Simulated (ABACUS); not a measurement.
## Run report: C, band-structure run (part 1 of 2)

C (P6₃/mmc, 12 atoms in the cell), computed with Kohn-Sham DFT of a periodic cell, r2SCAN, SG15 ONCV 1.2 PBE, no spin polarisation (ABACUS 3.10.1).

The structure derives from an entry of the Crystallography Open Database. It belongs to a series of runs on one base structure; here: bands on the converged density.

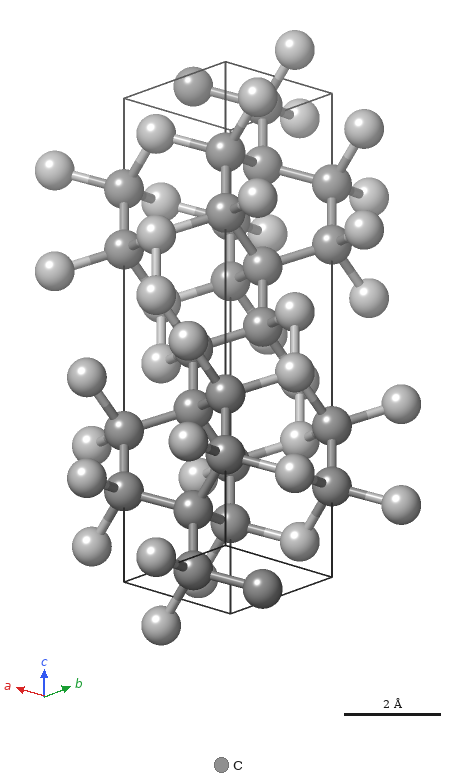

The structure as given in the input (ball-and-stick view of the cell of the calculation, seen at an oblique angle; neighbours outside the cell are drawn fainter). An atom can appear more than once, as a periodic image. Near neighbours in the periodic cell (some may lie outside the picture): C has 4 C at 1.54 Å.

**Key numbers**

- outcome: converged
- space group (tolerance 0.01 Å): P6₃/mmc (194)
- electrons treated: 48
- Fermi energy: 14.701 eV
- gap on the band path: 4.50 eV
- hardware: 4 threads of Intel Xeon (Granite Rapids), 64 GiB of memory available, shared host
- wall time: 95 s (CPU time 6.3 min)
- peak memory: 0.76 GiB

**The input**
```
INPUT_PARAMETERS
suffix              C
calculation         nscf
basis_type          pw
pseudo_dir          ./
symmetry            -1
dft_functional      MGGA_X_R2SCAN+MGGA_C_R2SCAN
ecutwfc             95.0
pseudo_rcut         7
nspin               1
nbands              35
ks_solver           dav
smearing_method     fd
smearing_sigma      0.00367493
scf_thr             1e-08
scf_nmax            100
mixing_type         broyden
mixing_beta         0.7
mixing_tau          1
init_chg            file
pw_diag_thr         1e-07
out_band            1
kpar                4
```

**File STRU**
```
ATOMIC_SPECIES
C 12.0110 C_ONCV_PBE-1.2.upf

LATTICE_CONSTANT
1.8897261246

LATTICE_VECTORS
2.5221000000 0.0000000000 0.0000000000
-1.2610500000 2.1842026709 0.0000000000
0.0000000000 0.0000000000 12.3557000000

ATOMIC_POSITIONS
Direct

C
0.0
12
0.6666666667 0.3333333333 0.3541700000 1 1 1
0.3333333333 0.6666666667 0.8541700000 1 1 1
0.6666666667 0.3333333333 0.1458300000 1 1 1
0.3333333333 0.6666666667 0.6458300000 1 1 1
0.6666666667 0.3333333333 0.4791700000 1 1 1
0.3333333333 0.6666666667 0.9791700000 1 1 1
0.6666666667 0.3333333333 0.0208300000 1 1 1
0.3333333333 0.6666666667 0.5208300000 1 1 1
0.0000000000 0.0000000000 0.8125000000 1 1 1
0.0000000000 0.0000000000 0.3125000000 1 1 1
0.0000000000 0.0000000000 0.6875000000 1 1 1
0.0000000000 0.0000000000 0.1875000000 1 1 1
```

**File KPT**
```
K_POINTS
12
Line
0.00000000 0.00000000 0.00000000 6 // G
0.50000000 0.00000000 0.00000000 6 // M
0.33333333 0.33333333 0.00000000 6 // K
0.00000000 0.00000000 0.00000000 6 // G
0.00000000 0.00000000 0.50000000 6 // A
0.50000000 0.00000000 0.50000000 6 // L
0.33333333 0.33333333 0.50000000 6 // H
0.00000000 0.00000000 0.50000000 1 // A
0.50000000 0.00000000 0.50000000 6 // L
0.50000000 0.00000000 0.00000000 1 // M
0.33333333 0.33333333 0.00000000 6 // K
0.33333333 0.33333333 0.50000000 1 // H
```

Launched with:
```bash
OMP_NUM_THREADS=1 mpirun -np 4 abacus > log
```

**The program's output**
```
ABACUS v3.10.1

               Atomic-orbital Based Ab-initio Computation at UStc

 ------------------------------------------------------------------------------------

 READING GENERAL INFORMATION
                           global_out_dir = OUT.C/
                           global_in_card = INPUT
                               pseudo_dir = ./
                              orbital_dir =
                                    DSIZE = 4
                                    GSIZE = 1

 READING UNITCELL INFORMATION
                                    ntype = 1
                  lattice constant (Bohr) = 1.88973
              lattice constant (Angstrom) = 1

 READING ATOM TYPE 1
                               atom label = C
                      L=0, number of zeta = 1
                      L=1, number of zeta = 1
                      L=2, number of zeta = 1
             number of atom for this type = 12

                        TOTAL ATOM NUMBER = 12
DIRECT COORDINATES
    atom                   x                   y                   z     mag                  vx                  vy                  vz
taud_C1            0.6666666667        0.3333333333        0.3541700000  0.0000        0.0000000000        0.0000000000        0.0000000000
taud_C2            0.3333333333        0.6666666667        0.8541700000  0.0000        0.0000000000        0.0000000000        0.0000000000
taud_C3            0.6666666667        0.3333333333        0.1458300000  0.0000        0.0000000000        0.0000000000        0.0000000000
taud_C4            0.3333333333        0.6666666667        0.6458300000  0.0000        0.0000000000        0.0000000000        0.0000000000
taud_C5            0.6666666667        0.3333333333        0.4791700000  0.0000        0.0000000000        0.0000000000        0.0000000000
taud_C6            0.3333333333        0.6666666667        0.9791700000  0.0000        0.0000000000        0.0000000000        0.0000000000
taud_C7            0.6666666667        0.3333333333        0.0208300000  0.0000        0.0000000000        0.0000000000        0.0000000000
taud_C8            0.3333333333        0.6666666667        0.5208300000  0.0000        0.0000000000        0.0000000000        0.0000000000
taud_C9            0.0000000000        0.0000000000        0.8125000000  0.0000        0.0000000000        0.0000000000        0.0000000000
taud_C10           0.0000000000        0.0000000000        0.3125000000  0.0000        0.0000000000        0.0000000000        0.0000000000
taud_C11           0.0000000000        0.0000000000        0.6875000000  0.0000        0.0000000000        0.0000000000        0.0000000000
taud_C12           0.0000000000        0.0000000000        0.1875000000  0.0000        0.0000000000        0.0000000000        0.0000000000

                          Volume (Bohr^3) = 459.324
                             Volume (A^3) = 68.0647

 Lattice vectors: (Cartesian coordinate: in unit of a_0)
              +2.5221                  +0                  +0
             -1.26105             +2.1842                  +0
                   +0                  +0            +12.3557
 Reciprocal vectors: (Cartesian coordinate: in unit of 2 pi/a_0)
            +0.396495           +0.228916                  -0
                   -0           +0.457833                  -0
                   +0                  -0          +0.0809343
 The esolver type has been set to : ksdft_pw

                PAO radial cut off (Bohr) = 7

 Read in pseudopotential file is C_ONCV_PBE-1.2.upf
                     pseudopotential type = NC
          exchange-correlation functional = PBE
                 nonlocal core correction = 0
                        valence electrons = 4
                                     lmax = 1
                           number of zeta = 0
                     number of projectors = 4
                           L of projector = 0
                           L of projector = 0
                           L of projector = 1
                           L of projector = 1
 XC functional updated to : MGGA_X_R2SCAN+MGGA_C_R2SCAN
          exchange-correlation functional = MGGA_X_R2SCAN+MGGA_C_R2SCAN
     initial pseudo atomic orbital number = 0

 SETUP THE ELECTRONS NUMBER
             electron number of element C = 4
       total electron number of element C = 48
            AUTOSET number of electrons:  = 48
                           occupied bands = 24
                                   NBANDS = 35
                                   NLOCAL = 108

 SETUP THE PLANE WAVE BASIS
 energy cutoff for charge/potential (unit:Ry) = 380
            fft grid for charge/potential = [ 30, 30, 150 ]
                        fft grid division = [ 1, 1, 1 ]
        big fft grid for charge/potential = [ 30, 30, 150 ]
                                     nbxx = 135000
                                     nrxx = 135000

 SETUP PLANE WAVES FOR CHARGE/POTENTIAL
                    number of plane waves = 57451
                         number of sticks = 595

 PARALLEL PW FOR CHARGE/POTENTIAL
     PROC   COLUMNS(POT)             PW
        1            595          57451
 --------------- sum -------------------
        1            595          57451
                            number of |g| = 2863
                                  max |g| = 34.3304
                                  min |g| = 0

----------- Double Check Mixing Parameters Begin ------------
mixing_type: broyden
mixing_beta: 0.7
mixing_gg0: 1
mixing_gg0_min: 0.1
mixing_ndim: 8
----------- Double Check Mixing Parameters End ------------

 SETUP K-POINTS
                                    nspin = 1
                                   nkstot = 57
K-POINTS DIRECT COORDINATES
 KPOINTS    DIRECT_X    DIRECT_Y    DIRECT_Z  WEIGHT
       1  0.00000000  0.00000000  0.00000000  1.0000
       2  0.08333333  0.00000000  0.00000000  1.0000
       3  0.16666667  0.00000000  0.00000000  1.0000
       4  0.25000000  0.00000000  0.00000000  1.0000
       5  0.33333333  0.00000000  0.00000000  1.0000
       6  0.41666667  0.00000000  0.00000000  1.0000
       7  0.50000000  0.00000000  0.00000000  1.0000
       8  0.47222222  0.05555555  0.00000000  1.0000
       9  0.44444444  0.11111111  0.00000000  1.0000
      10  0.41666666  0.16666666  0.00000000  1.0000
      11  0.38888889  0.22222222  0.00000000  1.0000
      12  0.36111111  0.27777778  0.00000000  1.0000
      13  0.33333333  0.33333333  0.00000000  1.0000
      14  0.27777778  0.27777778  0.00000000  1.0000
      15  0.22222222  0.22222222  0.00000000  1.0000
      16  0.16666666  0.16666666  0.00000000  1.0000
      17  0.11111111  0.11111111  0.00000000  1.0000
      18  0.05555555  0.05555555  0.00000000  1.0000
      19  0.00000000  0.00000000  0.00000000  1.0000
      20  0.00000000  0.00000000  0.08333333  1.0000
      21  0.00000000  0.00000000  0.16666667  1.0000
      22  0.00000000  0.00000000  0.25000000  1.0000
      23  0.00000000  0.00000000  0.33333333  1.0000
      24  0.00000000  0.00000000  0.41666667  1.0000
      25  0.00000000  0.00000000  0.50000000  1.0000
      26  0.08333333  0.00000000  0.50000000  1.0000
      27  0.16666667  0.00000000  0.50000000  1.0000
      28  0.25000000  0.00000000  0.50000000  1.0000
      29  0.33333333  0.00000000  0.50000000  1.0000
      30  0.41666667  0.00000000  0.50000000  1.0000
[... 27 further k points ...]

           k-point number in this process = 15
       minimum distributed K point number = 14

[... K-POINTS CARTESIAN COORDINATES: 15 rows ...]

[... K-POINTS DIRECT COORDINATES: 15 rows ...]

 SETUP PLANE WAVES FOR WAVE FUNCTIONS
     energy cutoff for wavefunc (unit:Ry) = 95
              fft grid for wave functions = [ 30, 30, 150 ]
                    number of plane waves = 9151
                         number of sticks = 169

 PARALLEL PW FOR WAVE FUNCTIONS
     PROC   COLUMNS(POT)             PW
        1            169           9151
 --------------- sum -------------------
        1            169           9151

 SETUP NONLOCAL PSEUDOPOTENTIALS IN PLANE WAVE BASIS
 C non-local projectors:
 projector 1 L=0
 projector 2 L=0
 projector 3 L=1
 projector 4 L=1
      TOTAL NUMBER OF NONLOCAL PROJECTORS = 96

 Init Non-Local PseudoPotential table :
 Init Non-Local-Pseudopotential done.

                                     npwx = 7225

 -------------------------------------------
 NONSELF-CONSISTENT
 -------------------------------------------
                                 init_chg = file
 try to read charge from file
 Read in the charge density: OUT.C//C-CHARGE-DENSITY.restart
 try to read kinetic energy density from file
 Read in the kinetic energy density: OUT.C//C-TAU-DENSITY.restart

 PW ALGORITHM --------------- ION=   1  ELEC=   1--------------------------------

 k(1/57) Iter steps (avg)=31 threshold=1e-07

 k(2/57) Iter steps (avg)=60 threshold=1e-07
 k(3/57) Iter steps (avg)=25 threshold=1e-07
 k(4/57) Iter steps (avg)=27 threshold=1e-07
 k(5/57) Iter steps (avg)=29 threshold=1e-07
 k(6/57) Iter steps (avg)=25 threshold=1e-07
 k(7/57) Iter steps (avg)=24 threshold=1e-07
 k(8/57) Iter steps (avg)=25 threshold=1e-07
 k(9/57) Iter steps (avg)=29 threshold=1e-07
 k(10/57) Iter steps (avg)=28 threshold=1e-07
 k(11/57) Iter steps (avg)=61 threshold=1e-07
 k(12/57) Iter steps (avg)=31 threshold=1e-07
 k(13/57) Iter steps (avg)=41 threshold=1e-07
 k(14/57) Iter steps (avg)=37 threshold=1e-07
 k(15/57) Iter steps (avg)=38 threshold=1e-07
[... levels at 15 k points of this process ...]

 Density error is 0.00000000000
                          Error Threshold = 1.00000000000e-07
```
